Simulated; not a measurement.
# BH3 (triplet): correlated methods under varied settings

Aim: run BH3 (triplet) at one geometry under a spread of methods and options, and see what each costs and gives.

Program: an electronic-structure code, Gaussian basis. Level of theory: the settings change from run to run. These are calculated values, not measurements.

38 further runs of the same task are left out: 8 for a known fault of the program, 12 that didn't finish, 18 set aside as unsound or not needed.

## 1. The system

The geometry is a PBE0/def2-TZVP stationary point (not a proven minimum).

4 atoms, charge 0, spin multiplicity 3.

Atoms are counted from 1 here; the program's logs count them from 0.

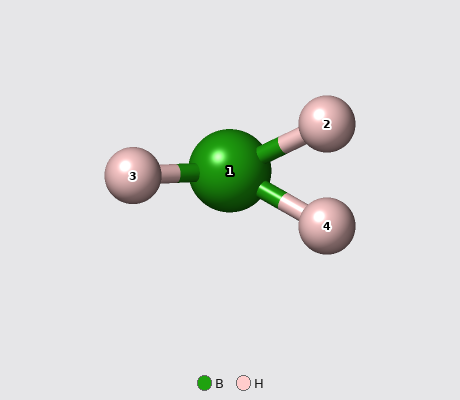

The geometry (boron green, hydrogen pink); atoms are numbered from 1 in the order of the file.

## 2. CASSCF(4,3)/6-31G*

in.yaml

```yaml
crystal:
  periodic: [false, false, false]
  atoms:
    - {symbol: B, position_ang: [-0.114887, 0.000009, 0.089052]}
    - {symbol: H, position_ang: [0.311423, 0.539087, -0.991887]}
    - {symbol: H, position_ang: [0.609492, -0.000048, 1.028622]}
    - {symbol: H, position_ang: [0.311340, -0.539134, -0.991888]}
basis:
  gaussian: {orbitals: "6-31G*", fitting: {mean_field: def2-universal-jkfit}}
magnetization: {spin_polarized: false, initial_magnetization: 2}
correlation: {active_space: {window: {electrons: 4, orbitals: 3}, states: [{multiplicity: 3, weights: [1, 1, 1]}]}}
```

Run with:

```sh
> dft run in.yaml --threads 1 --pin off --events-out ev --progress --plain --max-ram 2393MiB
```

The log of the run:

```text
Functional definition: HF
  name "HF"
  cite "Fock, Z. Phys. 61, 126 (1930) doi:10.1007/BF01340294"
  parent pbe
  exchange = exact_x
  correlation = 0
129 factors; integrals over basis functions are off by at most 6.6e-2 eV
mean field evaluation 1: about -713.3767 eV, gradient 1.1e1 eV
mean field evaluation 2: about -714.1792 eV, gradient 2.6e0 eV
mean field evaluation 4: about -714.2387 eV, gradient 9.0e-2 eV
mean field -714.23877854 eV, -26.2477909831 hartree, gradient 8.7e-7 eV, S^2 2.000000; 0 other end points of the search recorded, 0 dependent functions left out
reference -714.23877854 eV, -26.2477909831 hartree; 5, 3 occupied and 16, 18 virtual orbitals, 129 factors
state -713.78511322 eV, -26.2311190899 hartree
state -708.23252805 eV, -26.0270653487 hartree
state -705.80126117 eV, -25.9377179386 hartree
Total energy: -709.27296748 eV, -26.0653007924 hartree
```

Wall time 0.06 s (1 thread of Arm Neoverse V2, shared host).

From the report: 9 determinants; active occupations (of the averaged states) 1.33, 1.33, 1.33.

## 3. CISD/STO-3G

in.yaml

```yaml
crystal:
  periodic: [false, false, false]
  atoms:
    - {symbol: B, position_ang: [-0.114887, 0.000009, 0.089052]}
    - {symbol: H, position_ang: [0.311423, 0.539087, -0.991887]}
    - {symbol: H, position_ang: [0.609492, -0.000048, 1.028622]}
    - {symbol: H, position_ang: [0.311340, -0.539134, -0.991888]}
basis:
  gaussian: {orbitals: STO-3G}
magnetization: {spin_polarized: false, initial_magnetization: 2}
correlation: {active_space: {ras: {orbitals: [3, 2, 3], electrons: 8, max_holes: 2, max_particles: 2}, fixed_orbitals: true}}
```

Launched as before.

The log of the run:

```text
Functional definition: HF
  name "HF"
  cite "Fock, Z. Phys. 61, 126 (1930) doi:10.1007/BF01340294"
  parent pbe
  exchange = exact_x
  correlation = 0
100 factors; integrals over basis functions are off by at most 1.2e-5 eV
mean field evaluation 1: about -702.9861 eV, gradient 8.6e0 eV
mean field evaluation 2: about -703.0051 eV, gradient 8.6e0 eV
mean field evaluation 4: about -703.8837 eV, gradient 3.0e-1 eV
mean field evaluation 8: about -703.8843 eV, gradient 2.0e-4 eV
mean field -703.88434852 eV, -25.8672726982 hartree, gradient 1.2e-6 eV, S^2 2.000000; 0 other end points of the search recorded, 0 dependent functions left out
reference -703.88434852 eV, -25.8672726982 hartree; 5, 3 occupied and 3, 5 virtual orbitals, 100 factors
state -705.21164690 eV, -25.9160500140 hartree
Total energy: -705.21164690 eV, -25.9160500140 hartree
```

It took 0.06 s on 1 thread of Arm Neoverse V2, shared host.

From the report: 456 determinants.

## 4. CISD/def2-mTZVP

in.yaml: that of step 3 with these lines changed.

```diff
@@ -8,4 +8,4 @@
 basis:
-  gaussian: {orbitals: STO-3G}
+  gaussian: {orbitals: def2-mTZVP}
 magnetization: {spin_polarized: false, initial_magnetization: 2}
-correlation: {active_space: {ras: {orbitals: [3, 2, 3], electrons: 8, max_holes: 2, max_particles: 2}, fixed_orbitals: true}}
+correlation: {active_space: {ras: {orbitals: [2, 2, 23], electrons: 6, max_holes: 2, max_particles: 2}, fixed_orbitals: true}}
```

Launched as before.

The log of the run:

```text
Functional definition: HF
  name "HF"
  cite "Fock, Z. Phys. 61, 126 (1930) doi:10.1007/BF01340294"
  parent pbe
  exchange = exact_x
  correlation = 0
284 factors; integrals over basis functions are off by at most 1.0e-3 eV
mean field evaluation 1: about -713.4614 eV, gradient 1.1e1 eV
mean field evaluation 2: about -713.4664 eV, gradient 1.1e1 eV
mean field evaluation 4: about -714.4282 eV, gradient 4.9e-1 eV
mean field evaluation 8: about -714.4299 eV, gradient 2.2e-4 eV
mean field -714.42985168 eV, -26.2548127911 hartree, gradient 1.4e-6 eV, S^2 2.000000; 0 other end points of the search recorded, 0 dependent functions left out
reference -714.42985168 eV, -26.2548127911 hartree; 5, 3 occupied and 23, 25 virtual orbitals, 284 factors
state -716.80026487 eV, -26.3419238695 hartree
Total energy: -716.80026487 eV, -26.3419238695 hartree
```

It took 0.33 s on 1 thread of Arm Neoverse V2, shared host.

From the report: 10,864 determinants.

## 5. CCSD(T) on UHF/aug-cc-pVDZ

in.yaml

```yaml
crystal:
  periodic: [false, false, false]
  atoms:
    - {symbol: B, position_ang: [-0.114887, 0.000009, 0.089052]}
    - {symbol: H, position_ang: [0.311423, 0.539087, -0.991887]}
    - {symbol: H, position_ang: [0.609492, -0.000048, 1.028622]}
    - {symbol: H, position_ang: [0.311340, -0.539134, -0.991888]}
basis:
  gaussian: {orbitals: aug-cc-pVDZ}
magnetization: {spin_polarized: true, initial_magnetization: 2}
correlation: {method: ccsd_t, electrons: all}
accuracy: high
```

Launched as before.

The log of the run, shortened:

```text
Functional definition: HF
  name "HF"
  cite "Fock, Z. Phys. 61, 126 (1930) doi:10.1007/BF01340294"
  parent pbe
[...]
951 factors; integrals over basis functions are off by at most 3.2e-9 eV
[...]
mean field -714.63420975 eV, -26.2623228119 hartree, gradient 1.5e-8 eV, S^2 2.007883; 0 other end points of the search recorded, 0 dependent functions left out
reference -714.63420975 eV, -26.2623228119 hartree; 5, 3 occupied and 45, 47 virtual orbitals, 951 factors
second order -2.45717303 eV of doubles, -0.00000000 eV of singles
cycle   1  -2.89775090 eV  change   -4.4e-1 eV  update   4.5e-2
[...]
cycle  21  -3.05427510 eV  change  -1.6e-10 eV  update  4.6e-10
perturbative correction -0.06598546 eV, -0.0024249210 hartree
Total energy: -717.75447031 eV, -26.3769902723 hartree
```

It took 1.5 s on 1 thread of Arm Neoverse V2, shared host.

From the report: ⟨S²⟩ of the determinant 2.008 (pure triplet: 2.00); correlation -3.1203 eV; T1 0.010; largest double amplitude 0.03.

## 6. NEVPT4(SD)(4,4)/STO-3G

in.yaml: that of step 5 with these lines changed.

```diff
@@ -8,5 +8,4 @@
 basis:
-  gaussian: {orbitals: aug-cc-pVDZ}
-magnetization: {spin_polarized: true, initial_magnetization: 2}
-correlation: {method: ccsd_t, electrons: all}
-accuracy: high
+  gaussian: {orbitals: STO-3G}
+magnetization: {spin_polarized: false, initial_magnetization: 2}
+correlation: {method: fic_nevpt4_sd, electrons: outside_noble_gas, active_space: {window: {electrons: 4, orbitals: 4}}}
```

The command is unchanged.

The log of the run:

```text
Functional definition: HF
  name "HF"
  cite "Fock, Z. Phys. 61, 126 (1930) doi:10.1007/BF01340294"
  parent pbe
  exchange = exact_x
  correlation = 0
100 factors; integrals over basis functions are off by at most 1.2e-5 eV
mean field evaluation 1: about -702.9861 eV, gradient 8.6e0 eV
mean field evaluation 2: about -703.0051 eV, gradient 8.6e0 eV
mean field evaluation 4: about -703.8837 eV, gradient 3.0e-1 eV
mean field evaluation 8: about -703.8843 eV, gradient 2.0e-4 eV
mean field -703.88434852 eV, -25.8672726982 hartree, gradient 1.2e-6 eV, S^2 2.000000; 0 other end points of the search recorded, 0 dependent functions left out
reference -703.88434852 eV, -25.8672726982 hartree; 5, 3 occupied and 3, 5 virtual orbitals, 100 factors
state -704.32516616 eV, -25.8834724477 hartree
state -704.32516616 eV, -25.8834724477 hartree; corrected -705.17423463 eV, -25.9146751383 hartree
state -704.24067335 eV, -25.8803673941 hartree
state -704.24067335 eV, -25.8803673941 hartree; corrected -705.17418846 eV, -25.9146734418 hartree
state -704.32516616 eV, -25.8834724477 hartree; corrected -705.17423463 eV, -25.9146751383 hartree
Total energy: -705.17423463 eV, -25.9146751383 hartree
```

Run time: 0.3 s. Hardware: 1 thread of Arm Neoverse V2, shared host.

From the report: 18 determinants; active occupations 1.98, 1.00, 1.00, 0.02.

## 7. CCSDT(Q)/B on UHF/def2-SVP

in.yaml

```yaml
crystal:
  periodic: [false, false, false]
  atoms:
    - {symbol: B, position_ang: [-0.114887, 0.000009, 0.089052]}
    - {symbol: H, position_ang: [0.311423, 0.539087, -0.991887]}
    - {symbol: H, position_ang: [0.609492, -0.000048, 1.028622]}
    - {symbol: H, position_ang: [0.311340, -0.539134, -0.991888]}
basis:
  gaussian: {orbitals: def2-SVP}
magnetization: {spin_polarized: true, initial_magnetization: 2}
correlation: {method: ccsdt_q_b, electrons: valence}
output: {forces: true}
```

Launched as before.

The log of the run, shortened:

```text
Functional definition: HF
  name "HF"
  cite "Fock, Z. Phys. 61, 126 (1930) doi:10.1007/BF01340294"
  parent pbe
[...]
524 factors; integrals over basis functions are off by at most 2.0e-7 eV
[...]
mean field -714.03739271 eV, -26.2403901903 hartree, gradient 1.6e-6 eV, S^2 2.006417; 0 other end points of the search recorded, 0 dependent functions left out
1 core orbitals not correlated: weight in the atoms' cores, before any rotation towards them, 1.000 or more for the frozen orbitals, at most 0.000 for the correlated occupied ones
reference -714.03739271 eV, -26.2403901903 hartree; 4, 2 occupied and 24, 26 virtual orbitals, 524 factors
second order -2.30234550 eV of doubles, -0.00000000 eV of singles
cycle   1  -2.72499291 eV  change   -4.2e-1 eV  update   4.6e-2
[...]
cycle  13  -2.93601497 eV  change    6.0e-7 eV  update   1.9e-7
perturbative correction -0.00104810 eV, -0.0000385169 hartree
[...]
Total energy: -716.97445578 eV, -26.3483252672 hartree
Atom 0 at    -0.114887     0.000009     0.089052 Å, force    -0.358283     0.000028     0.057055 eV/Å
Atom 1 at     0.311423     0.539087    -0.991887 Å, force     0.070292     0.082582    -0.157550 eV/Å
Atom 2 at     0.609492    -0.000048     1.028622 Å, force     0.217712    -0.000017     0.258046 eV/Å
Atom 3 at     0.311340    -0.539134    -0.991888 Å, force     0.070279    -0.082592    -0.157550 eV/Å
Dipole moment:     0.186687    -0.000014    -0.276605 e Å
```

Wall time 12 s (1 thread of Arm Neoverse V2, shared host); peak memory 0.31 GiB.

From the report: ⟨S²⟩ of the determinant 2.006 (pure triplet: 2.00); correlation -2.9371 eV; T1 0.008; largest double amplitude 0.04.

## 8. The runs in one table

| level | correlated | functions | energy (eV) | time |
| --- | --- | --- | --- | --- |
| CASSCF(4,3)/6-31G* (mean of several states) |  | 21 | -709.2730 | 0.06 s |
| CISD/STO-3G | all | 8 | -705.2116 | 0.06 s |
| CISD/def2-mTZVP | valence | 28 | -716.8003 | 0.33 s |
| CCSD(T) on UHF/aug-cc-pVDZ | all | 50 | -717.7545 | 1.5 s |
| NEVPT4(SD)(4,4)/STO-3G | outside noble gas | 8 | -705.1742 | 0.3 s |
| CCSDT(Q)/B on UHF/def2-SVP | valence | 29 | -716.9745 | 12 s |

## 9. What came out

```
quantity                                                value
    runs                                                    6
quickest  CASSCF(4,3)/6-31G* (mean of several states), 0.06 s
 slowest                     CCSDT(Q)/B on UHF/def2-SVP, 12 s
```

Total energies in different bases, with other cores or another treatment of relativity can't be set against each other. CCSDT(Q)/B on UHF/def2-SVP took 200 times as long as CASSCF(4,3)/6-31G* (mean of several states); the jobs differ in more than the method.
